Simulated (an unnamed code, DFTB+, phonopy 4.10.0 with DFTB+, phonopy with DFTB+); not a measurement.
# LiPb (Pm-3m): cheap methods against DFT phonons, part 2 of 3

What does a cheap method lose on the vibrations of LiPb (Pm-3m)?

unnamed code; DFT PBEsol, scalar-relativistic, plane waves, PAW (first level; the others are named where they enter).

So far. Step 4 (Tight relaxation): The pressure is down to 8.4e-4 GPa, small enough for phonons. Step 5 (Reference phonons by linear response): The lowest mode on the 3×3×3 mesh, acoustic ones at Γ apart, lies at 31 cm⁻¹. Between the solved points the interpolation dips to 10i cm⁻¹, which a larger supercell would have to confirm.

The database entry behind the starting cell is an old determination (1941), so it need not match the best structure at ambient conditions.

### 6. Forces on displaced supercells, DFTB+ GFN1-xTB

Moving one atom of a 3×3×3 supercell by 0.03 Å and reading all forces gives a row of force constants; symmetry keeps the number of cells small. Extended tight binding keeps a minimal basis and fitted matrix elements, to save cost against DFT; its parameters were fitted to molecules.

This step: GFN1-xTB tight binding, periodic (DFTB+ 25.1).

forces.py

```python
import os
import numpy as np
from ase.io import read, write
from ase.units import Rydberg
from ase.calculators.dftb import Dftb
from glob import glob

def calculator(label):
    return Dftb(label=label, directory=label, kpts={'size': (4, 4, 4), 'gamma': True}, Hamiltonian_='xTB', Hamiltonian_Method='GFN1-xTB', Hamiltonian_SCCTolerance=1e-8, Hamiltonian_MaxSCCIterations=200, Hamiltonian_Filling='Fermi { Temperature [K] = 1160 }', Hamiltonian_Mixer='Broyden { MixingParameter = 0.1 }')

forces = []
for name in sorted(glob('POSCAR-*')):
    atoms = read(name, format='vasp')
    atoms.calc = calculator(name.replace('POSCAR', 'disp'))
    forces.append(atoms.get_forces())
    print(name, 'energy', round(atoms.get_potential_energy(), 6), 'eV  largest force', round(float(abs(forces[-1]).max()), 5), 'eV/A', flush=True)
np.save('forces.npy', np.array(forces))
```

POSCAR

```
Li Pb
 1.0000000000000000
     3.5150464433102764    0.0000000000000000    0.0000000000000000
     0.0000000000000000    3.5150464433102764    0.0000000000000000
     0.0000000000000000    0.0000000000000000    3.5150464433102764
 Li  Pb 
   1   1
Direct
  0.5000000000000000  0.5000000000000000  0.5000000000000000
  0.0000000000000000 -0.0000000000000000  0.0000000000000000
```

displace.py

```python
import phonopy
from phonopy.interface.calculator import read_crystal_structure, write_supercells_with_displacements
cell, info = read_crystal_structure('POSCAR', interface_mode='vasp')
ph = phonopy.Phonopy(cell, supercell_matrix=[3, 3, 3], primitive_matrix='P')
ph.generate_displacements(distance=0.03)
write_supercells_with_displacements('vasp', ph.supercell, ph.supercells_with_displacements)
ph.save('phonopy_disp.yaml')
print(len(ph.supercells_with_displacements), 'displaced supercells of', len(ph.supercell), 'atoms')
```

Started as:

```
$ python displace.py
$ OMP_NUM_THREADS=2 python forces.py
```

Output:

```text
POSCAR-001 energy -1500.710355 eV  largest force 0.05719 eV/A
POSCAR-002 energy -1500.709966 eV  largest force 0.08376 eV/A
```

The largest force components lie between 0.057 and 0.084 eV/Å.

### 7. From forces to phonons, DFTB+ GFN1-xTB

Forces over shifts give the constants, symmetry fills in the rest, and the drift of the forces is removed so that the acoustic modes vanish at Γ. Only wavevectors that fit the supercell are exact.

phonons.py

```python
import numpy as np
import phonopy

ph = phonopy.load('phonopy_disp.yaml', produce_fc=False, is_nac=False)
f = np.load('forces.npy')
ph.forces = f - f.mean(axis=1, keepdims=True)
ph.produce_force_constants()
ph.symmetrize_force_constants()
ph.run_mesh([3, 3, 3], is_gamma_center=True)
m = ph.get_mesh_dict()
for q, w, x in zip(m['qpoints'], m['weights'], m['frequencies']):
    print('q', np.round(q, 4), 'weight', w, 'THz', np.round(x, 3))
ph.run_mesh([15, 15, 15], is_gamma_center=True)
ph.run_thermal_properties(temperatures=[100, 300], cutoff_frequency=0.05)
for t, F, S, C in zip(*ph.thermal_properties.thermal_properties):
    print(f'T {t:.0f} K  F {F:.3f} kJ/mol  S {S:.3f} J/K/mol  Cv {C:.3f} J/K/mol')
```

Started as:

```
$ python phonons.py
```

Output:

```text
<dir> DeprecationWarning: get_mesh_dict() is deprecated. Use the mesh property to access the Mesh result object; its qpoints, weights, frequencies, eigenvectors, and group_velocities attributes replace the dict keys.
  m = ph.get_mesh_dict()
q [0. 0. 0.] weight 1 THz [-0.   -0.   -0.    7.96  7.96  7.96]
q [0.3333 0.     0.    ] weight 6 THz [1.303 1.303 1.626 7.574 7.574 9.189]
q [0.3333 0.3333 0.    ] weight 12 THz [-0.809  1.556  1.715  7.462  8.787  8.851]
q [0.3333 0.3333 0.3333] weight 8 THz [1.379 1.734 1.734 7.996 7.996 8.696]
T 100 K  F 3.898 kJ/mol  S 35.758 J/K/mol  Cv 29.323 J/K/mol
T 300 K  F -7.899 kJ/mol  S 77.349 J/K/mol  Cv 43.932 J/K/mol
```

Numbers from this step:

```yaml
share_of_modes_beyond_3i_cm_minus1_on_the_dense_interpolated_mesh: 0.0479
lowest_frequency_on_the_path: -34.24 cm⁻¹
highest_optical_zone_centre_mode_no_lo_to_term: 265.5 cm⁻¹
lowest_optical_zone_centre_mode: 265.5 cm⁻¹
lowest_mode_on_the_q_mesh_acoustic_ones_at_the_zone_centre_apart: -27 cm⁻¹
```

No LO-TO term; unit eigenvectors of the mass-weighted matrix. The modes at Γ (shares of kinetic energy by element, %):

| mode | frequency (cm⁻¹) | symmetry | Li % | Pb % |
| --- | --- | --- | --- | --- |
| 1 | 0.0 | T1u | 3 | 97 |
| 2 | 0.0 | T1u | 3 | 97 |
| 3 | 0.0 | T1u | 3 | 97 |
| 4 | 265.5 | T1u | 97 | 3 |
| 5 | 265.5 | T1u | 97 | 3 |
| 6 | 265.5 | T1u | 97 | 3 |

Frequencies (cm⁻¹) at each irreducible wavevector; negative means imaginary. Frequencies by wavevector:

| q (fractions) | star | mode 1 | mode 2 | mode 3 | mode 4 | mode 5 | mode 6 |
| --- | --- | --- | --- | --- | --- | --- | --- |
| 0 0 0 | 1 | 0 | 0 | 0 | 265.5 | 265.5 | 265.5 |
| 0.3333 0 0 | 6 | 43.47 | 43.47 | 54.24 | 252.6 | 252.6 | 306.5 |
| 0.3333 0.3333 0 | 12 | -27 | 51.91 | 57.22 | 248.9 | 293.1 | 295.2 |
| 0.3333 0.3333 0.3333 | 8 | 46 | 57.83 | 57.83 | 266.7 | 266.7 | 290.1 |

Phonopy, no LO-TO term. Phonon branches along the path, in cm⁻¹:

| point | branch 1 | branch 2 | branch 3 | branch 4 | branch 5 | branch 6 |
| --- | --- | --- | --- | --- | --- | --- |
| Γ | 0 | 0 | 0 | 266 | 266 | 266 |
| X | 53 | 53 | 62 | 248 | 248 | 319 |
| M | 15 | 15 | 56 | 247 | 302 | 302 |
| Γ | 0 | 0 | 0 | 266 | 266 | 266 |
| R | 76 | 76 | 76 | 263 | 263 | 263 |
| X | 53 | 53 | 62 | 248 | 248 | 319 |
| jump to R | 76 | 76 | 76 | 263 | 263 | 263 |
| M | 15 | 15 | 56 | 247 | 302 | 302 |

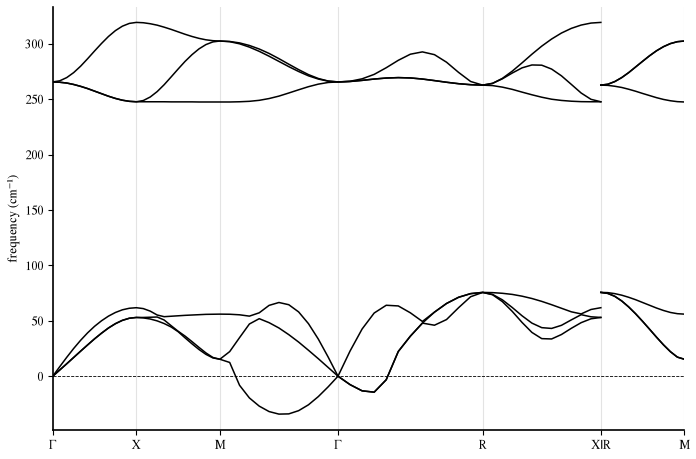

Phonon branches along the path.

The phonon density of states has structure finer than the step of the table below, so its rows give means over 20 cm⁻¹, whole bins alone (the curve runs from -44.5 to 338 cm⁻¹). Peaks (cm⁻¹: height): Li 251.7: 0.0763, 278.1: 0.0456; Pb -22.8: 0.0161, 59.1: 0.0793.

Phonopy on the run's constants, 17x17x17 mesh, Gaussian sigma 2.7 cm-1. The phonon density of states by wavenumber; means over each step; values in 1/cm⁻¹/cell:

| wavenumber (cm⁻¹) | Li | Pb |
| --- | --- | --- |
| -20 | 3.9e-4 | 0.0104 |
| 0 | 1.8e-4 | 0.00497 |
| 20 | 6.2e-4 | 0.0180 |
| 40 | 0.00115 | 0.0470 |
| 60 | 4.8e-4 | 0.0613 |
| 80 | 1.0e-5 | 0.00398 |
| 100 | 0 | 0 |
| 120 | 0 | 0 |
| 140 | 0 | 0 |
| 160 | 0 | 0 |
| 180 | 0 | 0 |
| 200 | 0 | 0 |
| 220 | 0 | 0 |
| 240 | 0.0153 | 4.6e-5 |
| 260 | 0.0498 | 6.9e-4 |
| 280 | 0.0404 | 0.00117 |
| 300 | 0.0362 | 9.4e-4 |
| 320 | 0.00551 | 5.6e-5 |

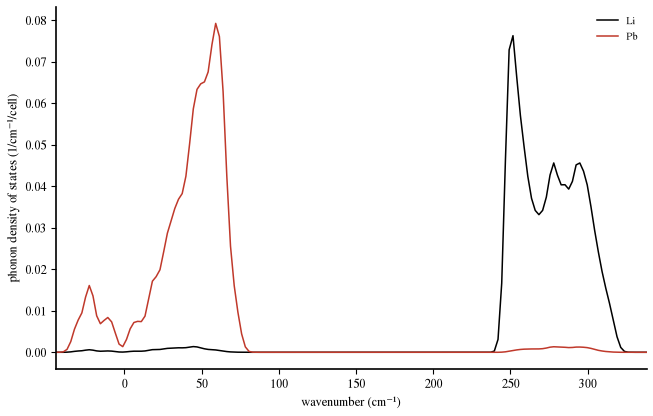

Phonon density of states, plotted against wavenumber.

The thermal lines of the log leave the imaginary modes out and are not taken as results.

The top of the spectrum, reached at another wavevector, goes from 265 cm⁻¹ in the first level to 319 cm⁻¹ in the same cell, which was relaxed with PBEsol and not with GFN1-xTB. An imaginary mode of 27i cm⁻¹ appears.

### 8. Side by side: unnamed-code PBEsol and DFTB+ GFN1-xTB

Modes are matched by rank at each shared wavevector, so modes of unlike symmetry can be paired where their order differs.

Worked out from the results:

```yaml
root_mean_square_difference: 22.9 cm⁻¹
largest_difference: 58.17 cm⁻¹
root_mean_square_difference_on_the_path: 21.7 cm⁻¹
largest_difference_on_the_path: 58.2 cm⁻¹
```

The 12 of 21 modes that differ most. Frequencies side by side:

| q (reciprocal lattice) | mode | unnamed-code PBEsol (cm⁻¹) | DFTB+ GFN1-xTB (cm⁻¹) |
| --- | --- | --- | --- |
| 0 0 0 | 4 | 256.5 | 265.5 |
| 0 0 0 | 5 | 256.5 | 265.5 |
| 0 0 0.3333 | 4 | 240.6 | 252.6 |
| 0 0 0.3333 | 5 | 240.6 | 252.6 |
| 0 0 0.3333 | 6 | 260.6 | 306.5 |
| 0 0.3333 0.3333 | 1 | 31.17 | -27 |
| 0 0.3333 0.3333 | 5 | 250.9 | 293.1 |
| 0 0.3333 0.3333 | 6 | 264.1 | 295.2 |
| 0.3333 0.3333 0.3333 | 1 | 61.1 | 46 |
| 0.3333 0.3333 0.3333 | 4 | 242.2 | 266.7 |
| 0.3333 0.3333 0.3333 | 5 | 242.2 | 266.7 |
| 0.3333 0.3333 0.3333 | 6 | 264.1 | 290.1 |

Lines: unnamed-code PBEsol. Phonon branches along the path, in cm⁻¹:

| point | branch 1 | branch 2 | branch 3 | branch 4 | branch 5 | branch 6 |
| --- | --- | --- | --- | --- | --- | --- |
| Γ | 0 | 0 | 0 | 256 | 256 | 256 |
| X | 50 | 50 | 71 | 235 | 235 | 262 |
| M | 44 | 44 | 54 | 260 | 264 | 264 |
| Γ | 0 | 0 | 0 | 256 | 256 | 256 |
| R | 81 | 81 | 81 | 236 | 236 | 236 |
| X | 50 | 50 | 71 | 235 | 235 | 262 |
| R | 81 | 81 | 81 | 236 | 236 | 236 |
| M | 44 | 44 | 54 | 260 | 264 | 264 |

The same for DFTB+ GFN1-xTB:

(Unchanged from step 7.)

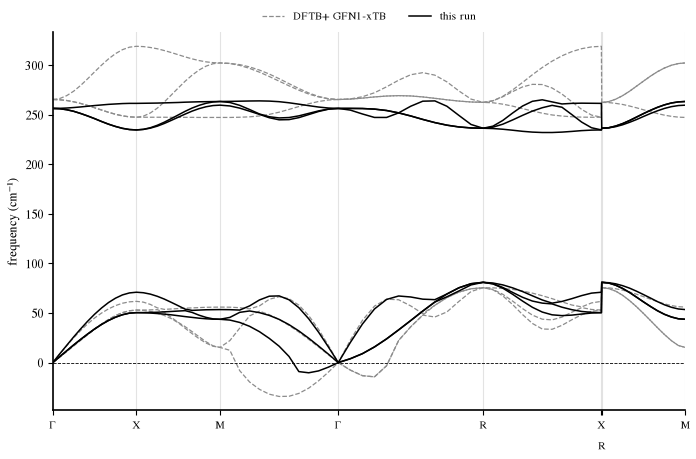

Phonon branches along the path; dashed: DFTB+ GFN1-xTB.

Differences on the mesh leave out the acoustic modes at Γ and count each listed wavevector once.

The largest difference on the solved modes is 58.2 cm⁻¹, 22 % of the first level's highest frequency, between 31 and 27i cm⁻¹ as paired by rank.

### 9. Relaxing the cell, DFTB+ GFN1-xTB

A level has its own equilibrium cell, which is sought here; levels that aren't relaxed below take the first one's cell. 

relax.py

```python
import os
import numpy as np
from ase.io import read, write
from ase.units import Rydberg
from ase.calculators.dftb import Dftb
from ase.constraints import FixSymmetry
from ase.optimize import BFGS
from ase.filters import FrechetCellFilter

def calculator(label):
    return Dftb(label=label, directory=label, kpts={'size': (12, 12, 12), 'gamma': True}, Hamiltonian_='xTB', Hamiltonian_Method='GFN1-xTB', Hamiltonian_SCCTolerance=1e-8, Hamiltonian_MaxSCCIterations=200, Hamiltonian_Filling='Fermi { Temperature [K] = 1160 }', Hamiltonian_Mixer='Broyden { MixingParameter = 0.1 }')

atoms = read('POSCAR')
atoms.set_constraint(FixSymmetry(atoms))
atoms.calc = calculator('relax')
opt = BFGS(FrechetCellFilter(atoms), trajectory='relax.traj')
if not opt.run(fmax=0.002, steps=60):
    raise RuntimeError('relaxation not converged')
print('cell', atoms.cell.cellpar().round(4), 'volume per atom', round(atoms.get_volume() / len(atoms), 4))
atoms.set_constraint()
if not os.environ.get('OMPI_COMM_WORLD_RANK', '0').strip('0'):
    write('POSCAR_relaxed', atoms, format='vasp', direct=True, parallel=False)
```

POSCAR is that of step 6.

Started as:

```
$ OMP_NUM_THREADS=2 python relax.py
```

Output:

```text
[clock times left out]
Step          Energy          fmax
BFGS:    0      -55.581897        0.985763
BFGS:    1      -55.612129        0.870128
BFGS:    2      -55.670935        0.027182
BFGS:    3      -55.672755        0.007110
BFGS:    4      -55.673359        0.000000
cell [ 3.7244  3.7244  3.7244 90.     90.     90.    ] volume per atom 25.8307
```

Step by step:

| step | energy less that of the first step (eV) | volume (Å³) |
| --- | --- | --- |
| 1 | 0.0000 | 43.43 |
| 2 | -0.0302 | 44.36 |
| 3 | -0.0890 | 52.00 |
| 4 | -0.0909 | 51.75 |
| 5 | -0.0915 | 51.66 |

| conventional cell, symmetrised | before | after | change |
| --- | --- | --- | --- |
| a (Å) | 3.515 | 3.724 | +6.0 % |
| b (Å) | 3.515 | 3.724 | +6.0 % |
| c (Å) | 3.515 | 3.724 | +6.0 % |
| volume (Å³/atom) | 21.72 | 25.83 | +19.0 % |

The relaxed structure:

```xyz
2
Lattice="3.7244 0.0000 0.0000 0.0000 3.7244 0.0000 0.0000 0.0000 3.7244" Properties=species:S:1:pos:R:3 pbc="T T T"
Li    1.8622    1.8622    1.8622
Pb    0.0000    0.0000    0.0000
```

Numbers from this step:

- volume per atom: 25.83 Å³

Its volume is 19.0 % above that of the first level.

### 10. Forces on displaced supercells, DFTB+ GFN1-xTB (own cell)

forces.py is that of step 6.

POSCAR

```
Li Pb
 1.0000000000000000
     3.7243919999999990    0.0000000000000000    0.0000000000000000
     0.0000000000000000    3.7243919999999990    0.0000000000000000
     0.0000000000000000    0.0000000000000000    3.7243919999999990
 Li  Pb 
   1   1
Direct
  0.5000000000000000  0.5000000000000000  0.5000000000000000
  0.0000000000000000  0.0000000000000000  0.0000000000000000
```

displace.py is that of step 6.

Started as:

```
$ python displace.py
$ OMP_NUM_THREADS=2 python forces.py
```

Output:

```text
POSCAR-001 energy -1503.18042 eV  largest force 0.01848 eV/A
POSCAR-002 energy -1503.180512 eV  largest force 0.01471 eV/A
```

The largest force components lie between 0.015 and 0.018 eV/Å.

### 11. Force constants by phonopy, DFTB+ GFN1-xTB (own cell)

phonons.py is that of step 7.

Started as:

```
$ python phonons.py
```

Output:

```text
<dir> DeprecationWarning: get_mesh_dict() is deprecated. Use the mesh property to access the Mesh result object; its qpoints, weights, frequencies, eigenvectors, and group_velocities attributes replace the dict keys.
  m = ph.get_mesh_dict()
q [0. 0. 0.] weight 1 THz [0.    0.    0.    5.013 5.013 5.013]
q [0.3333 0.     0.    ] weight 6 THz [-0.381  0.716  0.716  3.966  3.966  5.554]
q [0.3333 0.3333 0.    ] weight 12 THz [-1.308 -0.291  0.987  3.241  5.097  5.477]
q [0.3333 0.3333 0.3333] weight 8 THz [-0.489 -0.292 -0.292  4.729  4.729  5.084]
T 100 K  F 1.242 kJ/mol  S 34.833 J/K/mol  Cv 28.809 J/K/mol
T 300 K  F -9.936 kJ/mol  S 71.576 J/K/mol  Cv 36.089 J/K/mol
```

Worked out from the results:

| Item | Value |
| --- | --- |
| share of modes beyond 3i cm⁻¹ on the dense interpolated mesh | 0.2526 |
| lowest frequency on the path | -44.05 cm⁻¹ |
| highest optical zone-centre mode (no LO-TO term) | 167.2 cm⁻¹ |
| lowest optical zone-centre mode | 167.2 cm⁻¹ |
| lowest mode on the q mesh (acoustic ones at the zone centre apart) | -43.62 cm⁻¹ |

No LO-TO term; unit eigenvectors of the mass-weighted matrix. Modes at Γ, with each element's share of the kinetic energy:

| mode | frequency (cm⁻¹) | symmetry | Li % | Pb % |
| --- | --- | --- | --- | --- |
| 1 | 0.0 | T1u | 3 | 97 |
| 2 | 0.0 | T1u | 3 | 97 |
| 3 | 0.0 | T1u | 3 | 97 |
| 4 | 167.2 | T1u | 97 | 3 |
| 5 | 167.2 | T1u | 97 | 3 |
| 6 | 167.2 | T1u | 97 | 3 |

Frequencies (cm⁻¹) at each irreducible wavevector; negative means imaginary. Frequencies by wavevector:

| q (fractions) | star | mode 1 | mode 2 | mode 3 | mode 4 | mode 5 | mode 6 |
| --- | --- | --- | --- | --- | --- | --- | --- |
| 0 0 0 | 1 | 0 | 0 | 0 | 167.2 | 167.2 | 167.2 |
| 0.3333 0 0 | 6 | -12.72 | 23.88 | 23.88 | 132.3 | 132.3 | 185.3 |
| 0.3333 0.3333 0 | 12 | -43.62 | -9.69 | 32.91 | 108.1 | 170 | 182.7 |
| 0.3333 0.3333 0.3333 | 8 | -16.31 | -9.74 | -9.74 | 157.8 | 157.8 | 169.6 |

Phonopy, no LO-TO term. Phonon branches along the path, in cm⁻¹:

| point | branch 1 | branch 2 | branch 3 | branch 4 | branch 5 | branch 6 |
| --- | --- | --- | --- | --- | --- | --- |
| Γ | 0 | 0 | 0 | 167 | 167 | 167 |
| X | -16 | 35 | 35 | 116 | 116 | 191 |
| M | -44 | -44 | 41 | 90 | 188 | 188 |
| Γ | 0 | 0 | 0 | 167 | 167 | 167 |
| R | 35 | 35 | 35 | 163 | 163 | 163 |
| X | -16 | 35 | 35 | 116 | 116 | 191 |
| jump to R | 35 | 35 | 35 | 163 | 163 | 163 |
| M | -44 | -44 | 41 | 90 | 188 | 188 |

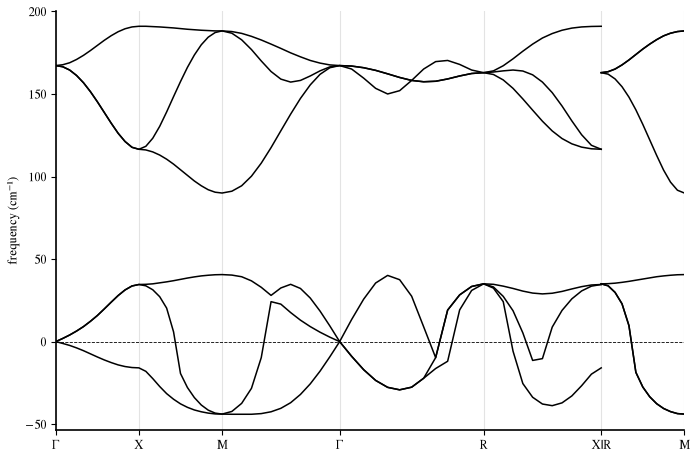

Phonon branches along the path.

The phonon density of states has structure finer than the step of the table below, so its rows give means over 10 cm⁻¹, whole bins alone (the curve runs from -54.1 to 206 cm⁻¹). Peaks (cm⁻¹: height): Li 149.1: 0.0403, 160.6: 0.0475, 185.2: 0.0592; Pb -37.7: 0.0740, 32.8: 0.0888.

Phonopy on the run's constants, 15x15x15 mesh, Gaussian sigma 2.0 cm-1. The phonon density of states by wavenumber; means over each step; values in 1/cm⁻¹/cell:

| wavenumber (cm⁻¹) | Li | Pb |
| --- | --- | --- |
| -40 | 0.00247 | 0.0550 |
| -30 | 0.00166 | 0.0416 |
| -20 | 9.3e-4 | 0.0265 |
| -10 | 6.5e-4 | 0.0191 |
| 0 | 1.6e-4 | 0.00458 |
| 10 | 5.3e-4 | 0.0162 |
| 20 | 7.1e-4 | 0.0271 |
| 30 | 7.9e-4 | 0.0679 |
| 40 | 1.5e-4 | 0.0318 |
| 50 | 0 | 5.8e-5 |
| 60 | 0 | 0 |
| 70 | 0 | 0 |
| 80 | 1.4e-6 | 0 |
| 90 | 0.00159 | 2.4e-6 |
| 100 | 0.00704 | 5.1e-5 |
| 110 | 0.0142 | 1.9e-4 |
| 120 | 0.0228 | 4.1e-4 |
| 130 | 0.0240 | 6.5e-4 |
| 140 | 0.0258 | 7.3e-4 |
| 150 | 0.0327 | 9.1e-4 |
| 160 | 0.0376 | 0.00119 |
| 170 | 0.0420 | 0.00152 |
| 180 | 0.0520 | 0.00172 |
| 190 | 0.0321 | 7.6e-4 |
| 200 | 6.7e-5 | 8.0e-7 |

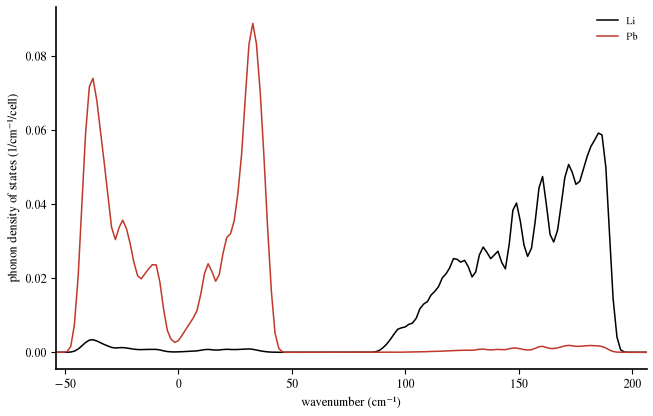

Phonon density of states, plotted against wavenumber.

The thermal lines of the log leave the imaginary modes out and are not taken as results.

The top of the spectrum, reached at another wavevector, goes from 265 cm⁻¹ in the first level to 191 cm⁻¹, in a cell 19.0 % larger, which alone would push it that way. An imaginary mode of 44i cm⁻¹ appears.

### 12. Side by side: unnamed-code PBEsol and DFTB+ GFN1-xTB (own cell)

Modes are paired by rank here, not by symmetry.

Numbers from this step:

```
root-mean-square difference             : 81.92 cm⁻¹
largest difference                      : 142.4 cm⁻¹
root-mean-square difference on the path : 78.4 cm⁻¹
largest difference on the path          : 169.8 cm⁻¹
```

(Continued in part 3 of 3.)

[Host names and launcher messages were left out of these logs when they were recorded.]

[Logs are printed without paths, hosts, clocks, repeated set-up lines and the standing remarks that a program may print on its own settings, such as how far it seeks lower states.]

[Hosts, paths, dates, database ids (printed as entryN), source tags and the programs' standing remarks are cut or masked in the printed files.]
